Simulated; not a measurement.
# Run report: C$_{10}$H$_{10}$F$_{4}$O$_{2}$ (charge −1), single-point calculation

- system: C$_{10}$H$_{10}$F$_{4}$O$_{2}$, charge −1, multiplicity 2
- method: UKS PBE0-D4/def2-SVP

The geometry comes from this level: PBE-D4/def2-SVP.

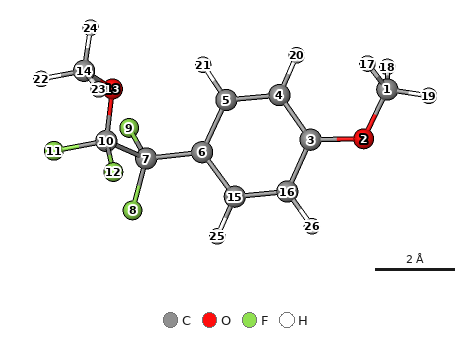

**Figure 1.** The structure (ball-and-stick view, seen at a tilt; atoms are numbered from 1 in the order of the input). Bond lengths as drawn: C–C 1.39 to 1.55 Å, C–F 1.38 to 1.45 Å, C–H 1.10 to 1.12 Å and C–O 1.36 to 1.42 Å.

Input:
```yaml
crystal:
  periodic: [false, false, false]
  atoms:
    - {symbol: C, position_ang: [-4.293951, 0.783084, 0.887439]}
    - {symbol: O, position_ang: [-3.757678, 0.270113, -0.289074]}
    - {symbol: C, position_ang: [-2.418125, -0.135992, -0.247199]}
    - {symbol: C, position_ang: [-1.579920, -0.077482, 0.881388]}
    - {symbol: C, position_ang: [-0.245857, -0.512784, 0.826531]}
    - {symbol: C, position_ang: [0.302869, -1.029502, -0.427619]}
    - {symbol: C, position_ang: [1.708973, -1.392819, -0.548190]}
    - {symbol: F, position_ang: [1.988422, -2.064938, -1.728490]}
    - {symbol: F, position_ang: [2.161329, -2.252044, 0.526346]}
    - {symbol: C, position_ang: [2.754477, -0.242599, -0.508396]}
    - {symbol: F, position_ang: [4.065164, -0.694613, -0.689320]}
    - {symbol: F, position_ang: [2.551555, 0.586565, -1.598334]}
    - {symbol: O, position_ang: [2.665532, 0.459116, 0.656688]}
    - {symbol: C, position_ang: [3.419863, 1.661881, 0.709687]}
    - {symbol: C, position_ang: [-0.574725, -1.083276, -1.552867]}
    - {symbol: C, position_ang: [-1.892888, -0.659402, -1.487472]}
    - {symbol: H, position_ang: [-3.750368, 1.695126, 1.252853]}
    - {symbol: H, position_ang: [-4.280784, 0.044359, 1.732571]}
    - {symbol: H, position_ang: [-5.349565, 1.060845, 0.681556]}
    - {symbol: H, position_ang: [-1.966987, 0.304030, 1.840782]}
    - {symbol: H, position_ang: [0.383885, -0.483178, 1.725834]}
    - {symbol: H, position_ang: [4.496472, 1.472913, 0.501730]}
    - {symbol: H, position_ang: [3.040868, 2.414713, -0.014666]}
    - {symbol: H, position_ang: [3.308581, 2.056108, 1.737648]}
    - {symbol: H, position_ang: [-0.179368, -1.471221, -2.505373]}
    - {symbol: H, position_ang: [-2.557775, -0.708992, -2.364069]}
basis:
  gaussian: {orbitals: def2-SVP, initial_orbitals: start.molden}
total_charge: -1
magnetization: {spin_polarized: true, initial_magnetization: 1}
hamiltonian: {xc: pbe0, dispersion: d4}
scf: {omitted_lower_state_checks: [starts]}
output: {orbitals: {seedname: orbitals}}
```

Machine: 4 threads of Arm Neoverse V2, 23 GiB of memory available, shared host.

Run as:
```bash
dft run in.yaml --threads 4 --pin off --events-out ev --progress --plain --max-ram 6963MiB
```

The program's output:
```
Functional definition: PBE0
  name "PBE0"
  cite "Adamo & Barone, J. Chem. Phys. 110, 6158 (1999) doi:10.1063/1.478522"
  cite "Perdew, Burke & Ernzerhof, Phys. Rev. Lett. 77, 3865 (1996) doi:10.1103/PhysRevLett.77.3865"
  parent pbe
  parameter a = 0.25
  parameter kappa = 0.804
  parameter beta = 0.06672455060314922
  exchange = (1 - a)*pbe_x(kappa = kappa, mu = beta*pi^2/3) + a*exact_x
  correlation = pbe_c(beta = beta)
these checks for a lower state are left out or cut short: starts
2756 factors; integrals over basis functions are off by at most 1.3e-3 eV
mean field evaluation 1: about -25446.3264 eV, gradient 8.3e0 eV
mean field evaluation 2: about -25446.6257 eV, gradient 3.2e-1 eV
mean field evaluation 4: about -25447.3992 eV, gradient 1.0e-2 eV
mean field evaluation 8: about -25447.3992 eV, gradient 2.4e-5 eV
mean field -25447.39919163 eV, -935.1746714256 hartree, gradient 2.4e-5 eV, S^2 0.764656; 0 other end points of the search recorded, 0 dependent functions left out
reference -25447.39922586 eV, -935.1746726838 hartree; 62, 61 occupied and 212, 213 virtual orbitals, 2756 factors
Total energy: -25448.09303984 eV, -935.2001698770 hartree
Checks for a lower state left out: starts
```

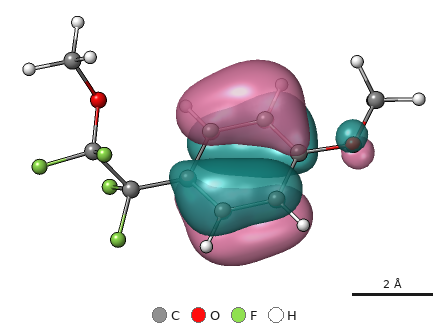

**Figure 2.** One frontier orbital at ±0.08 Å⁻³ᐟ² (teal and pink are the two phases), seen face on. The HOMO−1 (β), at −2.46 eV. Its weight (Hirshfeld) is mainly on C4 (30 %), C15 (20 %), C5 (15 %) and C16 (15 %).

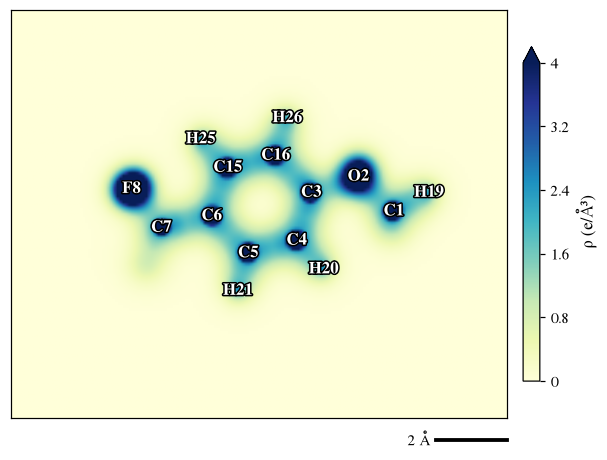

**Figure 3.** Electron density on the plane of atoms C6, C5 and H21. Atoms in the plane: C, O, F and H. C–O (1.39 Å): ρ at the midpoint is about 2.2 e/Å³, with its minimum of 1.8 e/Å³ about 0.5 Å from C. C–C (1.39 Å): ρ at the midpoint is about 2.1 e/Å³. C–O (1.39 Å): ρ at the midpoint is about 2.2 e/Å³, with its minimum of 1.8 e/Å³ about 0.5 Å from C.

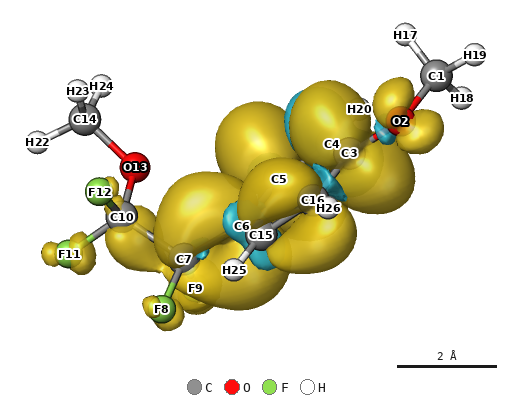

**Figure 4.** Isosurfaces of the spin density at +0.008 (yellow) and −0.008 e/Å³ (cyan), seen at a tilt. The unpaired spin (1 electron) lies mostly on C5 (about 0.3), C3 (about 0.2), C6 (about 0.2) and C16 (about 0.1), in electrons by Hirshfeld's partition.

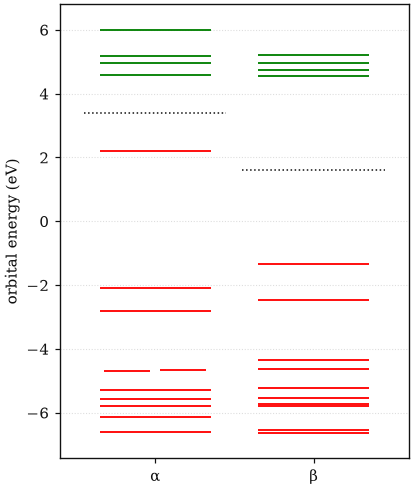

**Figure 5.** Orbital energies near the frontier for α and β spins; the dotted line parts filled from empty levels, and levels within 0.02 eV of each other stand side by side. α: highest filled 2.19 eV, lowest empty 4.59 eV, 2.40 eV apart; β: highest filled −1.33 eV, lowest empty 4.56 eV, 5.89 eV apart.

Summary:

```tsv
quantity	value
outcome	converged
total energy	−25448.0930 eV
mean-field energy	−25447.3992 eV
dispersion energy	−0.6938 eV
⟨S²⟩	0.765
SCF solution under orbital rotations	stable
HOMO (either spin)	2.19 eV
LUMO (either spin)	4.56 eV
wall time	20 s (CPU time 76 s)
peak memory	1.6 GiB
```

The highest filled orbital lies above zero: either the extra electron isn't bound at this level, or the self-interaction error of the functional lifts the level.
